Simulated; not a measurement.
## Ge8Sb8Te19Se (charge +1): single-point calculation (part 1 of 2)

Ge8Sb8Te19Se (defect cell, 36 atoms in the cell, total charge +1), computed with DFT PBE, scalar-relativistic, plane waves, PAW, spin-polarised.

The structure derives from a Materials Project entry. Figures and captions count atoms from 1; the log counts them from 0 in places.

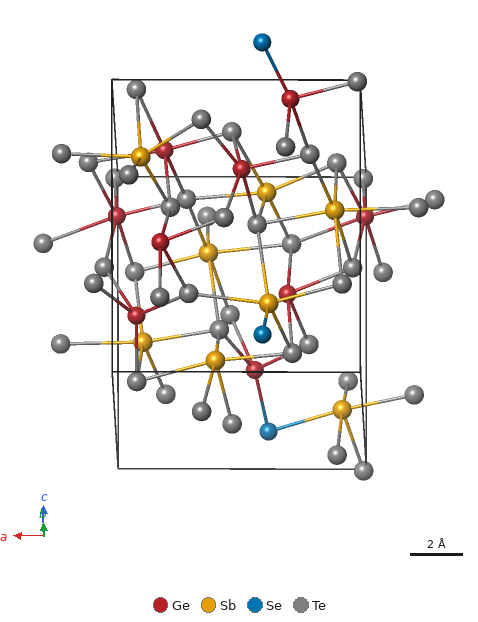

The input geometry (ball-and-stick view of the cell of the calculation, seen at an oblique angle; bonded neighbours outside the cell are drawn too).

Input file
```yaml
crystal:
  lattice:
    - [6.847295, 0.0, 6.847609]
    - [-6.830977, 6.132012, 6.847609]
    - [-6.830977, -6.132012, 6.847609]
  atoms:
    - { symbol: Ge, position: [0.4825468426, 0.7847709328, 0.7664013575] }
    - { symbol: Ge, position: [0.4449274964, 0.1873213433, 0.2768960295] }
    - { symbol: Ge, position: [0.9094335777, 0.6866393083, 0.2959963768] }
    - { symbol: Ge, position: [0.9974933516, 0.2856870974, 0.7700815801] }
    - { symbol: Ge, position: [0.2810375121, 0.9869739982, 0.9393295157], spin: 0.2 }
    - { symbol: Ge, position: [0.3053631428, 0.4757816364, 0.4415615045] }
    - { symbol: Ge, position: [0.8060873057, 0.9711233187, 0.4535174489] }
    - { symbol: Ge, position: [0.8001128051, 0.4984956979, 0.925213645] }
    - { symbol: Sb, position: [0.0942305823, 0.1208973, 0.1634651869], spin: 0.2 }
    - { symbol: Sb, position: [0.1109154078, 0.6638135263, 0.6656131092] }
    - { symbol: Sb, position: [0.6312535195, 0.163431876, 0.684935274] }
    - { symbol: Sb, position: [0.5926814944, 0.6220029898, 0.1645808132] }
    - { symbol: Sb, position: [0.3921731749, 0.3620962494, 0.826528483], spin: 0.2 }
    - { symbol: Sb, position: [0.3733771163, 0.8240453002, 0.2934177539], spin: 0.2 }
    - { symbol: Sb, position: [0.8915647533, 0.3260167147, 0.3252474938] }
    - { symbol: Sb, position: [0.8877033526, 0.8360574187, 0.7900791876] }
    - { symbol: Se, position: [0.3925419299, 0.0675710494, 0.1059064359], spin: 0.2 }
    - { symbol: Te, position: [0.4243203977, 0.6303781318, 0.6281014772] }
    - { symbol: Te, position: [0.9288594634, 0.1408264582, 0.627095554] }
    - { symbol: Te, position: [0.9102544978, 0.6107438702, 0.0956932721] }
    - { symbol: Te, position: [0.2070707738, 0.8254266378, 0.8038518208] }
    - { symbol: Te, position: [0.2235689679, 0.311291275, 0.3232578352] }
    - { symbol: Te, position: [0.6959319193, 0.8165785618, 0.3291850072] }
    - { symbol: Te, position: [0.7159367401, 0.3245779179, 0.8156066385] }
    - { symbol: Te, position: [0.0106647291, 1.028739747, 0.9851137559] }
    - { symbol: Te, position: [0.0430524196, 0.5056804242, 0.5218276293] }
    - { symbol: Te, position: [0.5483760846, 1.018009174, 0.5224617504] }
    - { symbol: Te, position: [0.5279169057, 0.5365428749, 0.9759466487] }
    - { symbol: Te, position: [0.2821748251, 0.6485764088, 0.1812353366] }
    - { symbol: Te, position: [0.2958745998, 0.2045976358, 0.7026635221] }
    - { symbol: Te, position: [0.7727292465, 0.6723544315, 0.6725716788] }
    - { symbol: Te, position: [0.8032932455, 0.16868044, 0.1987953999] }
    - { symbol: Te, position: [0.0772147615, 0.8436927834, 0.3538761336] }
    - { symbol: Te, position: [0.1082952793, 0.4133796959, 0.9109187413] }
    - { symbol: Te, position: [0.6424438545, 0.8954346169, 0.8990350147] }
    - { symbol: Te, position: [0.5834223768, 0.3482760757, 0.3611771561] }
magnetization:
  spin_polarized: true
total_charge: 1
basis:
  ecutwfc: 420
  fft_grid_basis: typed
kpoints:
  mp_grid: { grid: [1, 1, 1] }
hamiltonian:
  xc: pbe
  pseudopotentials: { kind: paw }
scf:
  occupations: { method: gaussian, width: 0.05 }
output:
  forces: true
  stress: false
  eigenvalues: true
  bader: true
  write_density: true
  volumetric_format: npy
  populations: true
```

Run as:
```bash
dft run input.yaml --threads 8 --pin off --max-ram 16384MiB --backend cpu --events-out ev --progress --plain --runs-dir out
```

What the program printed
```
Engine: dft, aarch64-unknown-linux-gnu
Pseudopotentials: kind: paw
Pseudopotential: Ge, paw, valence charge 14, recommended cutoff 420 eV (normal), Ge.paw
Pseudopotential: Sb, paw, valence charge 15, recommended cutoff 420 eV (normal), Sb.paw
Pseudopotential: Se, paw, valence charge 16, recommended cutoff 420 eV (normal), Se.paw
Pseudopotential: Te, paw, valence charge 16, recommended cutoff 420 eV (normal), Te.paw
Functional definition: PBE
  parameter kappa = 0.804
  parameter beta = 0.06672455060314922
  exchange = pbe_x(kappa = kappa, mu = beta*pi^2/3)
  correlation = pbe_c(beta = beta)
Crystal: 36 atoms, lattice volume = 1148.691 Å³
Basis set: ecut = 420 eV, 22449 PW (Γ), exchange–correlation on 144×160×160 points (8 copies of the dense FFT grid, shifted against one another)
Bands: 332, of which v1, the nominal top of the filled ones, is band 276 counted from 1 (275 counted from 0)
Symmetry: 1 space group operations
Space group: P1 (ITA 1), of the structure as read, at distance tolerance 1.0e-4 Å
Magnetic group: BNS 1.1 (UNI 1), of the structure as read, at distance tolerance 1.0e-4 Å
k-points: 1
Non-local potential: Ge, projectors of the file, l = 0: 2, l = 1: 2, l = 2: 3, l = 3: 1
Non-local potential: Sb, projectors of the file, l = 0: 2, l = 1: 2, l = 2: 2, l = 3: 2
Non-local potential: Se, projectors of the file, l = 0: 2, l = 1: 2, l = 2: 3, l = 3: 1
Non-local potential: Te, projectors of the file, l = 0: 2, l = 1: 2, l = 2: 2, l = 3: 2
PAW form: soft (Blöchl's): semilocal exchange-correlation on the pseudo side does not see the compensation charge
PAW one-centre angular grid: Ge, 590 points (default); XC on 64 Gauss nodes
PAW one-centre angular grid: Sb, 590 points (default); XC on 64 Gauss nodes
PAW one-centre angular grid: Se, 590 points (default); XC on 64 Gauss nodes
PAW one-centre angular grid: Te, 590 points (default); XC on 64 Gauss nodes
Initial density: superposition of atomic densities (chi_scale 0.1, normalization cell, long waves kept (reshape's long-wave potential 0.23 eV rms))
Starting moments: Σ|m| = 1 μB on 5 of 36 sites
Initial wavefunctions: pseudopotential atomic-orbital guess
Functional: x = pbe(κ = 0.804, μ = 0.2195149727645171), c = pbe(β = 0.06672455060314922)
SCF iter   1: F=—  HF=-224337.959409 eV  |F-HF|=—  |Δ(HF+E_count)|=         —  Δρ=1.20e-2 (↑1.20e-2 ↓1.15e-2)  dr2=2.49e1  dr2_m=2.26e-1  M=0.330 μB ∫|m|=0.368 μB  β_m=0.30  ethr=3.10e-3  ⟨swp⟩=6.0  Hψ=2446  notcnv=0  defer=14
preconditioner: auto → Kerker (q_TF=auto, 2.414 Å⁻¹)  [metal: Δε(μ)=0.030 eV  Ē_g=8.352 eV  σ=0.050 eV  W_gap=0.33  n_scr=268 (ndim 8)  ℏωp=15.1 eV  f_vac=0.053  D(μ)=20.82/eV (n_scr^D=118)]
spin=Collinear: Kerker preconditioning applied to the charge; magnetization (m = ρ↑ − ρ↓) channel mixes plain (no charge-response kernel on spin).
SCF iter   2: F=—  HF=-224336.383146 eV  |F-HF|=—  |Δ(HF+E_count)|=    1.58e0  Δρ=8.76e-3 (↑8.76e-3 ↓8.10e-3)  dr2=1.37e1  dr2_m=1.13e-1  M=0.299 μB ∫|m|=0.336 μB  β_m=0.30  ethr=3.10e-3  ⟨swp⟩=1.0  Hψ=764  notcnv=0  defer=40
SCF iter   3: F=—  HF=-224334.699120 eV  |F-HF|=—  |Δ(HF+E_count)|=    1.68e0  Δρ=4.11e-3 (↑4.11e-3 ↓3.61e-3)  dr2=1.75e0  dr2_m=5.63e-2  M=0.159 μB ∫|m|=0.196 μB  β_m=0.30  ethr=2.48e-3  ⟨swp⟩=2.0  Hψ=768  notcnv=0  defer=57
SCF iter   4: F=—  HF=-224334.444626 eV  |F-HF|=—  |Δ(HF+E_count)|=   2.54e-1  Δρ=2.67e-3 (↑2.67e-3 ↓2.42e-3)  dr2=7.29e-1  dr2_m=2.80e-2  M=0.142 μB ∫|m|=0.173 μB  β_m=0.30  ethr=3.18e-4  ⟨swp⟩=2.5  Hψ=1325  notcnv=0  defer=104
SCF iter   5: F=—  HF=-224334.366373 eV  |F-HF|=—  |Δ(HF+E_count)|=   7.83e-2  Δρ=1.79e-3 (↑1.66e-3 ↓1.79e-3)  dr2=1.83e-1  dr2_m=1.39e-2  M=0.132 μB ∫|m|=0.159 μB  β_m=0.30  ethr=1.32e-4  ⟨swp⟩=2.0  Hψ=1120  notcnv=0  defer=104
SCF iter   6: F=—  HF=-224334.351290 eV  |F-HF|=—  |Δ(HF+E_count)|=   1.51e-2  Δρ=1.19e-3 (↑9.91e-4 ↓1.19e-3)  dr2=8.56e-2  dr2_m=6.90e-3  M=0.133 μB ∫|m|=0.156 μB  β_m=0.30  ethr=3.31e-5  ⟨swp⟩=2.0  Hψ=1114  notcnv=0  defer=104
SCF iter   7: F=—  HF=-224334.351277 eV  |F-HF|=—  |Δ(HF+E_count)|=   1.29e-5  Δρ=8.33e-4 (↑6.40e-4 ↓8.33e-4)  dr2=1.54e-2  dr2_m=3.45e-3  M=0.127 μB ∫|m|=0.146 μB  β_m=0.30  ethr=1.55e-5  ⟨swp⟩=2.0  Hψ=1112  notcnv=0  defer=104
Mixer restart at iter 7: flushing history
spin-set hold released at iteration 7 (site moments contracting): the magnetisation degrees of freedom join the quasi-Newton model from the next iteration; the mixer history was flushed
SCF iter   8: F=—  HF=-224334.347834 eV  |F-HF|=—  |Δ(HF+E_count)|=   3.44e-3  Δρ=5.94e-4 (↑4.91e-4 ↓5.94e-4)  dr2=1.14e-2  dr2_m=1.72e-3  M=0.123 μB ∫|m|=0.141 μB  β_m=0.51  ethr=2.79e-6  ⟨swp⟩=2.0  Hψ=1085  notcnv=0  defer=104
SCF iter   9: F=—  HF=-224334.349145 eV  |F-HF|=—  |Δ(HF+E_count)|=   1.31e-3  Δρ=2.00e-4 (↑1.93e-4 ↓2.00e-4)  dr2=4.93e-3  dr2_m=1.10e-4  M=0.116 μB ∫|m|=0.131 μB  β_m=0.70  ethr=2.07e-6  ⟨swp⟩=2.0  Hψ=1111  notcnv=0  defer=104
SCF iter  10: F=—  HF=-224334.350740 eV  |F-HF|=—  |Δ(HF+E_count)|=   1.59e-3  Δρ=8.39e-5 (↑7.93e-5 ↓8.39e-5)  dr2=1.96e-3  dr2_m=6.61e-6  M=0.109 μB ∫|m|=0.123 μB  β_m=0.85  ethr=8.95e-7  ⟨swp⟩=2.0  Hψ=716  notcnv=0  defer=104
SCF iter  11: F=—  HF=-224334.351446 eV  |F-HF|=—  |Δ(HF+E_count)|=   7.07e-4  Δρ=3.88e-5 (↑3.72e-5 ↓3.88e-5)  dr2=3.68e-4  dr2_m=5.70e-7  M=0.100 μB ∫|m|=0.114 μB  β_m=0.83  ethr=3.56e-7  ⟨swp⟩=2.0  Hψ=773  notcnv=0  defer=104
SCF iter  12: F=—  HF=-224334.351464 eV  |F-HF|=—  |Δ(HF+E_count)|=   1.75e-5  Δρ=2.68e-5 (↑2.68e-5 ↓2.67e-5)  dr2=1.22e-4  dr2_m=3.39e-7  M=0.096 μB ∫|m|=0.109 μB  β_m=0.79  ethr=6.67e-8  ⟨swp⟩=2.0  Hψ=1112  notcnv=0  defer=104
SCF iter  13: F=—  HF=-224334.351476 eV  |F-HF|=—  |Δ(HF+E_count)|=   1.17e-5  Δρ=1.16e-5 (↑1.06e-5 ↓1.16e-5)  dr2=1.82e-5  dr2_m=1.42e-7  M=0.091 μB ∫|m|=0.103 μB  β_m=0.87  ethr=2.22e-8  ⟨swp⟩=2.0  Hψ=1110  notcnv=0  defer=104
SCF iter  14: F=—  HF=-224334.351879 eV  |F-HF|=—  |Δ(HF+E_count)|=   4.04e-4  Δρ=5.96e-6 (↑5.26e-6 ↓5.96e-6)  dr2=4.40e-6  dr2_m=1.08e-7  M=0.087 μB ∫|m|=0.098 μB  β_m=0.93  ethr=3.30e-9  ⟨swp⟩=2.0  Hψ=1216  notcnv=0  defer=104
SCF iter  15: F=—  HF=-224334.351882 eV  |F-HF|=—  |Δ(HF+E_count)|=   2.20e-6  Δρ=3.75e-6 (↑3.75e-6 ↓3.69e-6)  dr2=1.70e-6  dr2_m=8.88e-8  M=0.083 μB ∫|m|=0.094 μB  β_m=0.97  ethr=7.99e-10  ⟨swp⟩=2.0  Hψ=1112  notcnv=0  defer=104
SCF iter  16: F=—  HF=-224334.351883 eV  |F-HF|=—  |Δ(HF+E_count)|=   1.13e-6  Δρ=3.01e-6 (↑3.00e-6 ↓3.01e-6)  dr2=5.37e-7  dr2_m=7.56e-8  M=0.078 μB ∫|m|=0.088 μB  β_m=0.98  ethr=3.08e-10  ⟨swp⟩=2.0  Hψ=972  notcnv=0  defer=104
SCF iter  17: F=—  HF=-224334.351884 eV  |F-HF|=—  |Δ(HF+E_count)|=   7.37e-7  Δρ=2.85e-6 (↑2.85e-6 ↓2.70e-6)  dr2=1.09e-7  dr2_m=6.57e-8  M=0.073 μB ∫|m|=0.083 μB  β_m=0.92  ethr=9.75e-11  ⟨swp⟩=2.0  Hψ=1110  notcnv=0  defer=104
SCF iter  18: F=—  HF=-224334.351884 eV  |F-HF|=—  |Δ(HF+E_count)|=   4.59e-7  Δρ=2.48e-6 (↑2.48e-6 ↓2.38e-6)  dr2=4.22e-8  dr2_m=5.79e-8  M=0.068 μB ∫|m|=0.077 μB  β_m=0.96  ethr=1.81e-11  ⟨swp⟩=13.0  Hψ=3690  notcnv=0
SCF iter  19: F=—  HF=-224334.351884 eV  |F-HF|=—  |Δ(HF+E_count)|=   4.16e-7  Δρ=2.22e-6 (↑2.20e-6 ↓2.22e-6)  dr2=1.18e-8  dr2_m=5.08e-8  M=0.064 μB ∫|m|=0.073 μB  β_m=0.98  ethr=7.67e-12  ⟨swp⟩=4.0  Hψ=1968  notcnv=0
SCF iter  20: F=—  HF=-224334.351885 eV  |F-HF|=—  |Δ(HF+E_count)|=   4.12e-7  Δρ=2.08e-6 (↑2.03e-6 ↓2.08e-6)  dr2=4.75e-9  dr2_m=4.40e-8  M=0.060 μB ∫|m|=0.068 μB  β_m=0.99  ethr=2.15e-12  ⟨swp⟩=4.0  Hψ=1968  notcnv=0
SCF iter  21: F=—  HF=-224334.351885 eV  |F-HF|=—  |Δ(HF+E_count)|=   5.14e-7  Δρ=1.86e-6 (↑1.86e-6 ↓1.84e-6)  dr2=2.76e-9  dr2_m=3.57e-8  M=0.054 μB ∫|m|=0.062 μB  β_m=1.00  ethr=1.00e-12  ⟨swp⟩=5.0  Hψ=2268  notcnv=0
SCF iter  22: F=—  HF=-224334.351886 eV  |F-HF|=—  |Δ(HF+E_count)|=   4.50e-7  Δρ=1.67e-6 (↑1.65e-6 ↓1.67e-6)  dr2=3.96e-9  dr2_m=2.85e-8  M=0.049 μB ∫|m|=0.055 μB  β_m=1.00  ethr=1.00e-12  ⟨swp⟩=5.0  Hψ=2222  notcnv=0
SCF iter  23: F=—  HF=-224334.351887 eV  |F-HF|=—  |Δ(HF+E_count)|=   8.76e-7  Δρ=1.21e-6 (↑1.21e-6 ↓1.18e-6)  dr2=8.69e-9  dr2_m=1.46e-8  M=0.035 μB ∫|m|=0.040 μB  β_m=1.00  ethr=1.00e-12  ⟨swp⟩=6.0  Hψ=2460  notcnv=0
SCF iter  24: F=—  HF=-224334.351887 eV  |F-HF|=—  |Δ(HF+E_count)|=   6.51e-7  Δρ=7.11e-7 (↑7.11e-7 ↓6.55e-7)  dr2=7.71e-9  dr2_m=4.55e-9  M=0.020 μB ∫|m|=0.022 μB  β_m=1.00  ethr=1.00e-12  ⟨swp⟩=6.0  Hψ=2561  notcnv=0
SCF iter  25: F=-224334.351888 eV  HF=-224334.351888 eV  |F-HF|=2.10e-9  |Δ(HF+E_count)|=   2.63e-7  Δρ=2.91e-7 (↑2.76e-7 ↓2.91e-7)  dr2=5.30e-9  dr2_m=5.32e-10  M=0.007 μB ∫|m|=0.008 μB  ethr=1.00e-12  ⟨swp⟩=5.0  Hψ=2215  notcnv=0
SCF 1 converged in 25 iterations: F = -224334.351888 eV  dr2 = 5.30e-9
  greatest PAW one-centre occupation: 1.000 electrons in one spin orbital (limit 2), on the Se atom at site 16 (counted from 0), in its partial waves of l = 2
```

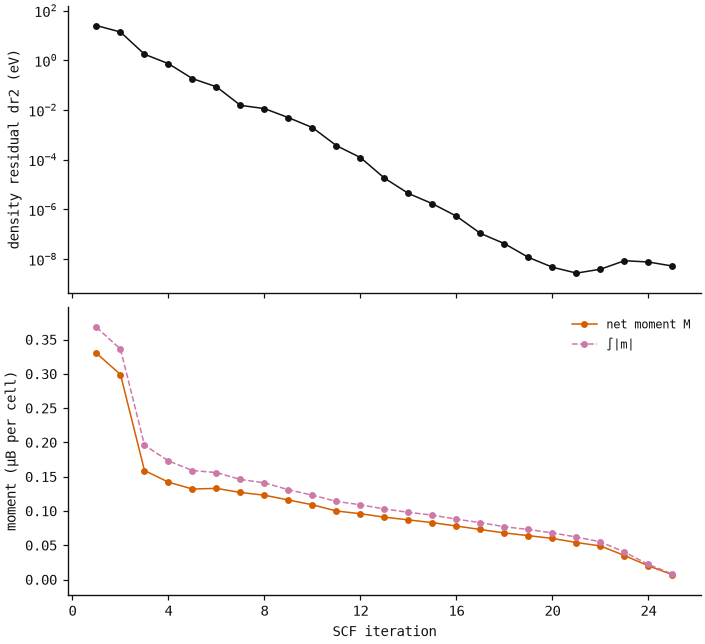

Convergence of the self-consistent field: density residual dr2 and magnetic moment against the SCF iteration. The residual comes down, with one marked jump up, by a factor of about 2, at step 23. The net moment goes from 0.3 to 0.0 μB per cell, and ∫|m| falls to zero.

```
SCF converged after 25 iterations
Magnetization: 0.0068 μB (275.5034 up, 275.4966 down)
Absolute magnetization: 0.0076 μB (∫|ρ↑−ρ↓|, with the PAW one-centre terms)
Spin contamination: 0.0000 ħ² per cell (⟨S²⟩ above its minimum at these occupations)
Per-site moments (μB) at R_I (Å): [(4.961822880703823e-5, 1.1433349895586984), (6.9088741284678e-5, 1.1317008605048937), (5.5298918523988184e-5, 1.0997538950903083), (0.00012808794332204286, 1.1601854964999387), (0.00023768068355563412, 1.1042258064913566), (1.696063165568241e-5, 1.1428887015963993), (2.710724754453666e-5, 1.129271566599568), (5.835625958272333e-5, 1.1290231266812933), (3.7482087807200974e-7, 1.150951580794591), (0.00015052901293322198, 1.2355791821573914), (3.120778829001238e-5, 1.215285871140222), (-1.3403771896811852e-6, 1.1539729618100691), (2.4917508480150118e-5, 1.1901555688750003), (3.917631183619258e-6, 1.1156069225565906), (1.563186835792673e-5, 1.1888769939974517), (4.250121281011527e-5, 1.1937240899813373), (0.00021608390713898613, 1.1042258064913566), (0.000218175236829577, 1.191698681237646), (0.00020239133747161373, 1.1810597314536504), (8.655164474186907e-5, 1.1460266773225596), (0.0002644107647720729, 1.1433349895586984), (0.00030506857779393317, 1.1317008605048937), (0.00013897460632521726, 1.0997538950903083), (0.0002199280274123703, 1.1737594039552777), (0.00014691588185141788, 1.1347343534020637), (0.00015627217846201163, 1.1428887015963993), (9.67308173762816e-5, 1.129271566599568), (3.759157958425032e-5, 1.1435757319495627), (1.8190001879208574e-5, 1.153635367953159), (0.0001797406788075841, 1.1531332763436464), (0.00011443157135568404, 1.1290231266812933), (4.4960543342292704e-5, 1.1665894480961883), (2.846971696521785e-6, 1.1175456303087128), (0.0002914276455032773, 1.1601854964999387), (0.00017849312492538086, 1.1639820470755755), (6.025070652841753e-5, 1.1412092328066605)]
Free energy (F): -224334.351888 eV
Harris-Foulkes:  -224334.351888 eV  (|F-HF|=2.10e-9)
```

The run behind this (36 atoms in its input) needed 56 s (wall time) on 8 threads of Arm Neoverse V2, with a peak memory of 2.5 GiB. The host was shared, and the program was a development build.
